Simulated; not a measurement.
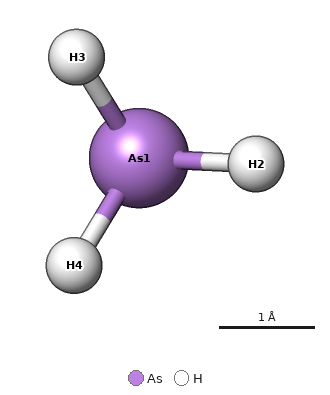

Figure 1. The starting structure (ball-and-stick view, seen on its broad side; atoms are numbered from 1 in the order of the input). Bond lengths as drawn: As–H 1.52 Å.

# Geometry relaxation, with input and output: AsH3

System: AsH3.
Method: RKS PBE0-D4/def2-TZVP.

Figures and captions count atoms from 1; the log counts them from 0 in places.

The input
```yaml
crystal:
  periodic: [false, false, false]
  atoms:
    - {symbol: As, position_ang: [-0.411327, -0.271271, 1.572361]}
    - {symbol: H, position_ang: [-0.783716, -0.413972, 3.043403]}
    - {symbol: H, position_ang: [0.715378, 0.697917, 1.883423]}
    - {symbol: H, position_ang: [-1.411410, 0.851278, 1.359804]}
basis:
  gaussian: {orbitals: def2-TZVP}
hamiltonian: {xc: pbe0, dispersion: d4}
relax: {f_tol: 0.005, max_steps: 200}
```

Run on 4 threads of Arm Neoverse V2, 23 GiB of memory available, shared host.

Command:
```bash
dft run in.yaml --threads 4 --pin off --events-out ev --progress --plain --max-ram 9574MiB
```

Log
```
Functional definition: PBE0
  name "PBE0"
  cite "Adamo & Barone, J. Chem. Phys. 110, 6158 (1999) doi:10.1063/1.478522"
  cite "Perdew, Burke & Ernzerhof, Phys. Rev. Lett. 77, 3865 (1996) doi:10.1103/PhysRevLett.77.3865"
  parent pbe
  parameter a = 0.25
  parameter kappa = 0.804
  parameter beta = 0.06672455060314922
  exchange = (1 - a)*pbe_x(kappa = kappa, mu = beta*pi^2/3) + a*exact_x
  correlation = pbe_c(beta = beta)
555 factors; their error is unknown
mean field evaluation 1: about -60881.9021 eV, gradient 1.1e1 eV
mean field evaluation 2: about -60882.0550 eV, gradient 5.9e0 eV
mean field evaluation 4: about -60882.0948 eV, gradient 3.2e-1 eV
mean field evaluation 8: about -60882.3433 eV, gradient 1.5e-2 eV
mean field -60882.34326077 eV, -2237.3848472988 hartree, gradient 2.0e-5 eV, S^2 0.000000; 0 other end points of the search recorded, 0 dependent functions left out
the calculation of the forces begins
reference -60882.34328221 eV, -2237.3848480869 hartree; 18, 18 occupied and 48, 48 virtual orbitals, 555 factors
relax step   1: F+E_penalty+E_count = -60882.37033181 eV  Δ(F+E_penalty+E_count) = +0.000e0 eV  max|allowed force component| = 1.388e-1 eV/Å  Δτ_max = 0.0000 Å  (21 SCF iters, accepted)
these checks for a lower state are left out or cut short: starts, cluster_reference, orbital_swaps, neighbouring_geometries, increment
555 factors; their error is unknown
mean field evaluation 16: about -60882.3437 eV, gradient 3.9e-1 eV
mean field -60882.34378946 eV, -2237.3848667280 hartree, gradient 7.8e-6 eV, S^2 0.000000; 0 other end points of the search recorded, 0 dependent functions left out
the calculation of the forces begins
reference -60882.34381093 eV, -2237.3848675170 hartree; 18, 18 occupied and 48, 48 virtual orbitals, 555 factors
relax step   2: F+E_penalty+E_count = -60882.37087698 eV  Δ(F+E_penalty+E_count) = -5.452e-4 eV  max|allowed force component| = 2.565e-2 eV/Å  Δτ_max = 0.0107 Å  (27 SCF iters, accepted)
these checks for a lower state are left out or cut short: starts, cluster_reference, orbital_swaps, neighbouring_geometries, increment
555 factors; their error is unknown
mean field -60882.34350842 eV, -2237.3848563998 hartree, gradient 7.9e-6 eV, S^2 0.000000; 0 other end points of the search recorded, 0 dependent functions left out
the calculation of the forces begins
reference -60882.34352992 eV, -2237.3848571901 hartree; 18, 18 occupied and 48, 48 virtual orbitals, 555 factors
relax step   3: F+E_penalty+E_count = -60882.37059213 eV  Δ(F+E_penalty+E_count) = +2.849e-4 eV  max|allowed force component| = 1.004e-1 eV/Å  Δτ_max = 0.0049 Å  (29 SCF iters, rejected (line search))
these checks for a lower state are left out or cut short: starts, cluster_reference, orbital_swaps, neighbouring_geometries, increment
555 factors; their error is unknown
mean field evaluation 32: about -60882.3439 eV, gradient 1.4e-3 eV
mean field -60882.34393777 eV, -2237.3848721782 hartree, gradient 7.8e-6 eV, S^2 0.000000; 0 other end points of the search recorded, 0 dependent functions left out
the calculation of the forces begins
reference -60882.34395924 eV, -2237.3848729671 hartree; 18, 18 occupied and 48, 48 virtual orbitals, 555 factors
relax step   4: F+E_penalty+E_count = -60882.37102166 eV  Δ(F+E_penalty+E_count) = -1.447e-4 eV  max|allowed force component| = 1.019e-2 eV/Å  Δτ_max = 0.0024 Å  (28 SCF iters, accepted)
these checks for a lower state are left out or cut short: starts, cluster_reference, orbital_swaps, neighbouring_geometries, increment
555 factors; their error is unknown
mean field -60882.34397029 eV, -2237.3848733734 hartree, gradient 7.8e-6 eV, S^2 0.000000; 0 other end points of the search recorded, 0 dependent functions left out
the calculation of the forces begins
reference -60882.34399176 eV, -2237.3848741623 hartree; 18, 18 occupied and 48, 48 virtual orbitals, 555 factors
relax step   5: F+E_penalty+E_count = -60882.37105163 eV  Δ(F+E_penalty+E_count) = -2.997e-5 eV  max|allowed force component| = 1.562e-4 eV/Å  Δτ_max = 0.0017 Å  (27 SCF iters, accepted)
```

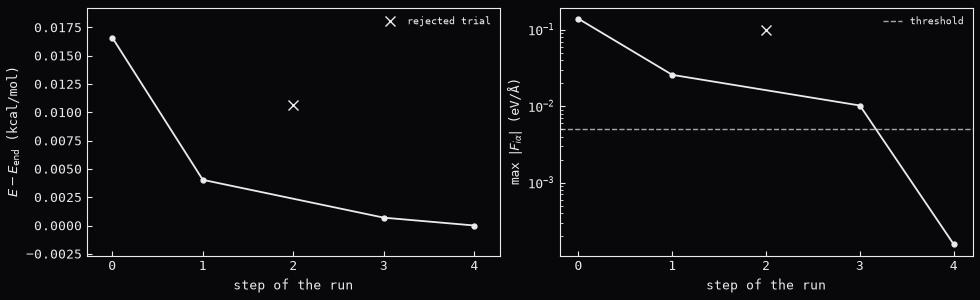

Figure 2. Progress of the relaxation, step by step (the first geometry is step 0 here and step 1 in the log). Over 4 geometry steps the energy falls by 0.02 kcal/mol. Largest force component: 0.14 eV/Å at the start, 0.00016 eV/Å at the end. The line search rejected the trial step at point 2 (counted from 0) and went back. As1 moves most after the best rigid fit: 0.007 Å. Largest moves by element: As 0.007 Å, H 0.006 Å. (Atoms are counted from 1 in the order of the input.)

```
555 factors; their error is unknown
mean field -60882.34397029 eV, -2237.3848733734 hartree, gradient 7.8e-6 eV, S^2 0.000000; 1 other end points of the search recorded, 0 dependent functions left out
the calculation of the forces begins
reference -60882.34399176 eV, -2237.3848741623 hartree; 18, 18 occupied and 48, 48 virtual orbitals, 555 factors
Total energy: -60882.37107310 eV, -2237.3858693831 hartree
Atom 0 at    -0.411156    -0.278217     1.569724 Å, force    -0.000027     0.000021     0.000150 eV/Å
Atom 1 at    -0.782453    -0.409170     3.039581 Å, force    -0.000031    -0.000156     0.000055 eV/Å
Atom 2 at     0.711410     0.699226     1.885835 Å, force     0.000138     0.000059    -0.000080 eV/Å
Atom 3 at    -1.408875     0.852114     1.363851 Å, force    -0.000080     0.000076    -0.000125 eV/Å
Dipole moment:    -0.006892     0.055291     0.044189 e Å
```

Trajectory as extended XYZ (Å, eV, eV/Å), 5 frames, from step=1 to step=5
```
4
Properties=species:S:1:pos:R:3:forces:R:3 step=1 energy=-60882.37033
As   -0.4113   -0.2713    1.5724   -0.0101  -0.1388   0.0026
H    -0.7837   -0.4140    3.0434    0.0140   0.0332  -0.0477
H     0.7154    0.6979    1.8834    0.0175   0.0512   0.0272
H    -1.4114    0.8513    1.3598   -0.0214   0.0544   0.0179
4
Properties=species:S:1:pos:R:3:forces:R:3 step=2 energy=-60882.37088
As   -0.4108   -0.2808    1.5675   -0.0050   0.0108   0.0232
H    -0.7819   -0.4063    3.0380   -0.0014  -0.0176   0.0008
H     0.7075    0.6993    1.8868    0.0256   0.0018  -0.0064
H    -1.4059    0.8517    1.3666   -0.0193   0.0051  -0.0176
4
Properties=species:S:1:pos:R:3:forces:R:3 step=3 energy=-60882.37059 accepted=F
As   -0.4107   -0.2813    1.5672   -0.0150   0.1004   0.0901
H    -0.7830   -0.4091    3.0416    0.0180  -0.0017  -0.0735
H     0.7122    0.7007    1.8863   -0.0417  -0.0465  -0.0181
H    -1.4096    0.8537    1.3639    0.0386  -0.0522   0.0015
4
Properties=species:S:1:pos:R:3:forces:R:3 step=4 energy=-60882.37102
As   -0.4110   -0.2793    1.5689   -0.0015   0.0057   0.0077
H    -0.7822   -0.4080    3.0389   -0.0011  -0.0075   0.0023
H     0.7098    0.6993    1.8863    0.0102   0.0002  -0.0028
H    -1.4077    0.8520    1.3650   -0.0076   0.0015  -0.0072
4
Properties=species:S:1:pos:R:3:forces:R:3 step=5 energy=-60882.37105
As   -0.4112   -0.2782    1.5697    0.0000   0.0000   0.0001
H    -0.7825   -0.4092    3.0396    0.0000  -0.0002   0.0001
H     0.7114    0.6992    1.8858    0.0001   0.0001  -0.0001
H    -1.4089    0.8521    1.3639   -0.0001   0.0001  -0.0001
```

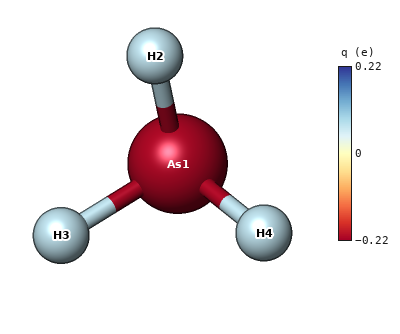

Figure 3. Mulliken charges, as the colour of each atom (ball-and-stick view, seen at a tilt; atoms are numbered from 1 in the order of the input; Mulliken charges depend strongly on the basis). By element: As −0.21 and H +0.07 e.

Key numbers

```json
{"quantity": "outcome", "value": "converged"}
{"quantity": "total energy", "value": "−60882.3711 eV"}
{"quantity": "mean-field energy", "value": "−60882.3440 eV"}
{"quantity": "dispersion energy", "value": "−0.0271 eV"}
{"quantity": "SCF solution under orbital rotations", "value": "stable"}
{"quantity": "largest force (length of the vector) at the end", "value": "under 0.001 eV/Å"}
{"quantity": "dipole moment", "value": "0.34 D"}
{"quantity": "wall time", "value": "1.6 s (CPU time 5.2 s)"}
{"quantity": "peak memory", "value": "0.47 GiB"}
```
